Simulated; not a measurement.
# C4H12GaN: single points with varied inputs

How do the results and run time of C4H12GaN respond when the settings are drawn wide?

Method: the settings change from run to run; program: unnamed code, Gaussian basis.

### Step 1. The geometry

The structure was relaxed beforehand with PBE0-D4 in a triple-zeta def2 set.

SMILES `CC[N](C)[GaH][CH3]`, 18 atoms, charge 0, spin multiplicity 1.

Atoms are counted from 1 here; the program's logs count them from 0.

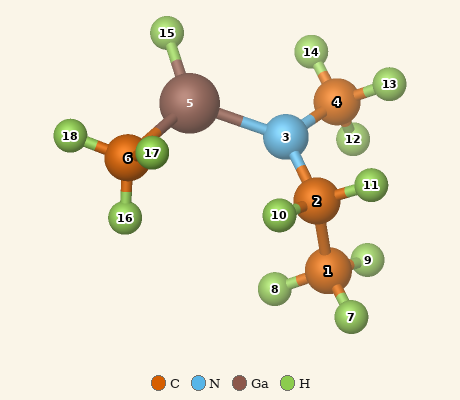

The geometry (carbon orange, nitrogen blue, gallium brown, hydrogen green); atoms are numbered from 1 in the order of the file.

### Step 2. B2GP-PLYP/6-31G*

in.yaml

```yaml
crystal:
  periodic: [false, false, false]
  atoms:
    - {symbol: C, position_ang: [-1.279354, -1.510866, 0.814546]}
    - {symbol: C, position_ang: [-0.050192, -0.624010, 0.961355]}
    - {symbol: N, position_ang: [0.592381, -0.281746, -0.286826]}
    - {symbol: C, position_ang: [1.280119, -1.378172, -0.920394]}
    - {symbol: Ga, position_ang: [0.534347, 1.400469, -0.998728]}
    - {symbol: C, position_ang: [-0.443262, 2.775587, 0.006961]}
    - {symbol: H, position_ang: [-1.720325, -1.721613, 1.792423]}
    - {symbol: H, position_ang: [-2.034783, -1.019454, 0.195977]}
    - {symbol: H, position_ang: [-1.034708, -2.468600, 0.350372]}
    - {symbol: H, position_ang: [-0.341196, 0.299719, 1.471246]}
    - {symbol: H, position_ang: [0.674935, -1.124779, 1.622690]}
    - {symbol: H, position_ang: [0.603524, -2.187254, -1.226557]}
    - {symbol: H, position_ang: [2.031541, -1.820476, -0.249200]}
    - {symbol: H, position_ang: [1.798030, -1.031914, -1.817267]}
    - {symbol: H, position_ang: [1.298217, 1.561814, -2.356986]}
    - {symbol: H, position_ang: [-1.469679, 2.456176, 0.203011]}
    - {symbol: H, position_ang: [0.035262, 2.954187, 0.973644]}
    - {symbol: H, position_ang: [-0.474856, 3.720952, -0.536267]}
basis:
  gaussian: {orbitals: "6-31G*"}
hamiltonian: {xc: {name: B2GP-PLYP}}
```

Launch:

```bash
$ dft run in.yaml --threads 2 --pin off --events-out ev --progress --plain --max-ram 32768MiB --backend cpu
```

Standard output:

```text
Functional definition: B2GP-PLYP
  name "B2GP-PLYP"
  cite "Karton, Tarnopolsky, Lamère, Schatz & Martin, J. Phys. Chem. A 112, 12868 (2008) doi:10.1021/jp801805p"
  cite "Becke, Phys. Rev. A 38, 3098 (1988) doi:10.1103/PhysRevA.38.3098"
  cite "Lee, Yang & Parr, Phys. Rev. B 37, 785 (1988) doi:10.1103/PhysRevB.37.785"
  parameter a = 0.65
  parameter c = 0.36
  exchange = (1 - a)*b88_x + a*exact_x
  correlation = (1 - c)*lyp_c + c*(mp2_os + mp2_ss)
1408 factors; integrals over basis functions are off by at most 6.4e-4 eV
mean field evaluation 1: about -58165.2455 eV, gradient 5.0e1 eV
mean field evaluation 2: about -58165.3021 eV, gradient 5.0e1 eV
mean field evaluation 4: about -58171.0054 eV, gradient 8.0e0 eV
mean field evaluation 8: about -58171.1354 eV, gradient 2.7e-1 eV
mean field evaluation 16: about -58171.1356 eV, gradient 5.6e-5 eV
mean field -58171.13560144 eV, -2137.7498035409 hartree, gradient 2.1e-6 eV, S^2 0.000000; 0 other end points of the search recorded, 0 dependent functions left out
14 core orbitals not correlated: weight in the atoms' cores, before any rotation towards them, 1.000 or more for the frozen orbitals, at most 0.000 for the correlated occupied ones
reference -58171.13573452 eV, -2137.7498084316 hartree; 23, 23 occupied and 97, 97 virtual orbitals, 1408 factors
second order -29.76740192 eV of doubles, -0.00000000 eV of singles
Total energy: -58181.85199921 eV, -2138.1436238952 hartree
```

Wall time 11 s (2 threads, shared host).

### Step 3. CAM-B3LYP/def2-TZVPD

Set apart from the defaults: charge -1, multiplicity 2, the search for lower states set to light.

Edit in.yaml of step 2 so:

```diff
@@ -22,3 +22,7 @@
 basis:
-  gaussian: {orbitals: "6-31G*"}
-hamiltonian: {xc: {name: B2GP-PLYP}}
+  gaussian: {orbitals: def2-TZVPD}
+total_charge: -1
+magnetization: {spin_polarized: true, initial_magnetization: 1}
+hamiltonian: {xc: {name: CAM-B3LYP}}
+scf: {lower_state_search: light}
+output: {forces: true}
```

Launch:

```bash
$ dft run in.yaml --threads 2 --pin off --events-out ev --progress --plain --max-ram 32768MiB --backend cuda --devices 0, --max-vram 18GiB
```

Standard output, cut to the lines that bear on the results:

```text
Functional definition: CAM-B3LYP
  name "CAM-B3LYP"
  cite "Yanai, Tew & Handy, Chem. Phys. Lett. 393, 51 (2004) doi:10.1016/j.cplett.2004.06.011"
  cite "Iikura, Tsuneda, Yanai & Hirao, J. Chem. Phys. 115, 3540 (2001) doi:10.1063/1.1383587"
  cite "Becke, Phys. Rev. A 38, 3098 (1988) doi:10.1103/PhysRevA.38.3098"
  cite "Lee, Yang & Parr, Phys. Rev. B 37, 785 (1988) doi:10.1103/PhysRevB.37.785"
  cite "Vosko, Wilk & Nusair, Can. J. Phys. 58, 1200 (1980) doi:10.1139/p80-159"
[...]
  # Exact exchange under (alpha + beta erf(omega r))/r, Becke's under what is left of 1/r.
[...]
1897 factors; their error is unknown
862 factors; integrals over basis functions are off by at most 8.4e-6 eV
[...]
mean field -58213.41953977 eV, -2139.3037096136 hartree, gradient 4.7e-6 eV, S^2 0.753257; 6 other end points of the search recorded, 0 dependent functions left out
[...]
Atom 8 at    -1.034708    -2.468600     0.350372 Å, force     0.005766     0.029607    -0.005121 eV/Å
Atom 9 at    -0.341196     0.299719     1.471246 Å, force     0.009460    -0.044246    -0.018039 eV/Å
Atom 10 at     0.674935    -1.124779     1.622690 Å, force     0.051972    -0.109993     0.170970 eV/Å
Atom 11 at     0.603524    -2.187254    -1.226557 Å, force    -0.007079    -0.128955    -0.074082 eV/Å
Atom 12 at     2.031541    -1.820476    -0.249200 Å, force     0.120763    -0.084921     0.068216 eV/Å
Atom 13 at     1.798030    -1.031914    -1.817267 Å, force    -0.015677     0.026427     0.052530 eV/Å
Atom 14 at     1.298217     1.561814    -2.356986 Å, force    -0.113397    -0.001078    -0.081332 eV/Å
Atom 15 at    -1.469679     2.456176     0.203011 Å, force    -0.102889     0.096182     0.029911 eV/Å
Atom 16 at     0.035262     2.954187     0.973644 Å, force    -0.107126     0.086279    -0.113633 eV/Å
Atom 17 at    -0.474856     3.720952    -0.536267 Å, force     0.021600    -0.019535    -0.021697 eV/Å
Dipole moment:    -0.604124    -0.687425     0.506482 e Å
```

Run time: 18 s. Hardware: 1 × H100 (card shared with other runs) with 2 threads, shared host; peak host memory 1.1 GiB.

Largest force 1.670 eV/Å, ⟨S²⟩ 0.753.

### Step 4. PBE-QIDH/6-31G*

Options: atoms shaken by 0.15 Å, the search for lower states set to light.

in.yaml

```yaml
crystal:
  periodic: [false, false, false]
  atoms:
    - {symbol: C, position_ang: [-1.334563, -1.723564, 0.728320]}
    - {symbol: C, position_ang: [-0.062905, -0.357443, 0.865777]}
    - {symbol: N, position_ang: [0.631339, -0.262617, -0.374821]}
    - {symbol: C, position_ang: [1.220576, -1.431745, -0.745363]}
    - {symbol: Ga, position_ang: [0.433368, 1.463560, -0.933350]}
    - {symbol: C, position_ang: [-0.468524, 2.576677, 0.071328]}
    - {symbol: H, position_ang: [-1.738704, -2.032344, 1.877508]}
    - {symbol: H, position_ang: [-2.112117, -1.031725, 0.466690]}
    - {symbol: H, position_ang: [-1.190690, -2.407632, 0.014195]}
    - {symbol: H, position_ang: [-0.168408, 0.436125, 1.178451]}
    - {symbol: H, position_ang: [0.774273, -1.119402, 1.711924]}
    - {symbol: H, position_ang: [0.731478, -2.308003, -1.272597]}
    - {symbol: H, position_ang: [1.988486, -1.846803, -0.360624]}
    - {symbol: H, position_ang: [1.770355, -1.047152, -1.648189]}
    - {symbol: H, position_ang: [1.060019, 1.563009, -2.399482]}
    - {symbol: H, position_ang: [-1.233614, 2.549598, 0.278809]}
    - {symbol: H, position_ang: [-0.131821, 2.808964, 1.118210]}
    - {symbol: H, position_ang: [-0.596355, 3.715392, -0.556923]}
basis:
  gaussian: {orbitals: "6-31G*"}
hamiltonian: {xc: {name: PBE-QIDH}}
scf: {lower_state_search: light}
```

Launch:

```bash
$ dft run in.yaml --threads 2 --pin off --events-out ev --progress --plain --max-ram 32768MiB --backend cpu
```

Standard output, cut to the lines that bear on the results:

```text
Functional definition: PBE-QIDH
  name "PBE-QIDH"
  cite "Brémond, Sancho-García, Pérez-Jiménez & Adamo, J. Chem. Phys. 141, 031101 (2014) doi:10.1063/1.4890314"
  cite "Perdew, Burke & Ernzerhof, Phys. Rev. Lett. 77, 3865 (1996) doi:10.1103/PhysRevLett.77.3865"
[...]
1408 factors; integrals over basis functions are off by at most 9.4e-4 eV
[...]
mean field -58157.83793600 eV, -2137.2611233498 hartree, gradient 2.6e-6 eV, S^2 0.000000; 0 other end points of the search recorded, 0 dependent functions left out
14 core orbitals not correlated: weight in the atoms' cores, before any rotation towards them, 1.000 or more for the frozen orbitals, at most 0.000 for the correlated occupied ones
reference -58157.83795046 eV, -2137.2611238812 hartree; 23, 23 occupied and 97, 97 virtual orbitals, 1408 factors
second order -29.68517883 eV of doubles, -0.00000000 eV of singles
Total energy: -58167.73301007 eV, -2137.6247606147 hartree
```

Wall time 9 s (2 threads, shared host).

### Step 5. r2SCAN0/def2-TZVPP

in.yaml

```yaml
crystal:
  periodic: [false, false, false]
  atoms:
    - {symbol: C, position_ang: [-1.279354, -1.510866, 0.814546]}
    - {symbol: C, position_ang: [-0.050192, -0.624010, 0.961355]}
    - {symbol: N, position_ang: [0.592381, -0.281746, -0.286826]}
    - {symbol: C, position_ang: [1.280119, -1.378172, -0.920394]}
    - {symbol: Ga, position_ang: [0.534347, 1.400469, -0.998728]}
    - {symbol: C, position_ang: [-0.443262, 2.775587, 0.006961]}
    - {symbol: H, position_ang: [-1.720325, -1.721613, 1.792423]}
    - {symbol: H, position_ang: [-2.034783, -1.019454, 0.195977]}
    - {symbol: H, position_ang: [-1.034708, -2.468600, 0.350372]}
    - {symbol: H, position_ang: [-0.341196, 0.299719, 1.471246]}
    - {symbol: H, position_ang: [0.674935, -1.124779, 1.622690]}
    - {symbol: H, position_ang: [0.603524, -2.187254, -1.226557]}
    - {symbol: H, position_ang: [2.031541, -1.820476, -0.249200]}
    - {symbol: H, position_ang: [1.798030, -1.031914, -1.817267]}
    - {symbol: H, position_ang: [1.298217, 1.561814, -2.356986]}
    - {symbol: H, position_ang: [-1.469679, 2.456176, 0.203011]}
    - {symbol: H, position_ang: [0.035262, 2.954187, 0.973644]}
    - {symbol: H, position_ang: [-0.474856, 3.720952, -0.536267]}
basis:
  gaussian: {orbitals: def2-TZVPP}
hamiltonian: {xc: {name: r2SCAN0}}
```

Launch:

```bash
$ dft run in.yaml --threads 2 --pin off --events-out ev --progress --plain --max-ram 32768MiB --backend cuda --devices 0, --max-vram 18GiB
```

Standard output, cut to the lines that bear on the results:

```text
Functional definition: r2SCAN0
  name "r2SCAN0"
  cite "Bursch, Neugebauer, Ehlert & Grimme, J. Chem. Phys. 156, 134105 (2022) doi:10.1063/5.0086040"
  cite "Furness, Kaplan, Ning, Perdew & Sun, J. Phys. Chem. Lett. 11, 8208 (2020) doi:10.1021/acs.jpclett.0c02405"
  cite "Furness, Kaplan, Ning, Perdew & Sun, J. Phys. Chem. Lett. 11, 9248 (2020) doi:10.1021/acs.jpclett.0c03077"
  parent r2scan
[...]
1996 factors; their error is unknown
[...]
mean field -58209.30092708 eV, -2139.1523533891 hartree, gradient 4.6e-5 eV, S^2 0.000000; 0 other end points of the search recorded, 0 dependent functions left out
reference -58209.30093975 eV, -2139.1523538546 hartree; 37, 37 occupied and 334, 334 virtual orbitals, 1996 factors
Total energy: -58209.30093975 eV, -2139.1523538546 hartree
```

Run time: 8 s. Hardware: 1 × H100 (card shared with other runs) with 2 threads, shared host; peak host memory 0.91 GiB.

### Step 6. B97/def2-TZVPD

Options: density fitting with cc-pVTZ-jkfit.

Edit in.yaml of step 5 so:

```diff
@@ -22,3 +22,3 @@
 basis:
-  gaussian: {orbitals: def2-TZVPP}
-hamiltonian: {xc: {name: r2SCAN0}}
+  gaussian: {orbitals: def2-TZVPD, fitting: {mean_field: cc-pVTZ-jkfit}}
+hamiltonian: {xc: {name: B97}}
```

The command is unchanged.

Standard output, cut to the lines that bear on the results:

```text
Functional definition: B97
  name "B97"
  cite "Becke, J. Chem. Phys. 107, 8554 (1997) doi:10.1063/1.475007"
[...]
      + integral(e_c_pw_opposite_spin*poly(b97_u_opposite, cos0, cos1, cos2))
962 factors; integrals over basis functions are off by at most 4.7e-1 eV
[...]
mean field -58209.86405319 eV, -2139.1730478919 hartree, gradient 6.4e-5 eV, S^2 0.000000; 0 other end points of the search recorded, 0 dependent functions left out
reference -58209.86409440 eV, -2139.1730494061 hartree; 37, 37 occupied and 310, 310 virtual orbitals, 962 factors
Total energy: -58209.86409440 eV, -2139.1730494061 hartree
```

It took 8.6 s on 1 × H100 (card shared with other runs) with 2 threads, shared host; peak host memory 0.88 GiB.

[end of part 1 of 2]

Hardware for the timed runs behind this: 2 threads (processor not recorded), plus one NVIDIA H100 GPU for 4 of the runs. Some GPUs were shared, and the program was a development build.
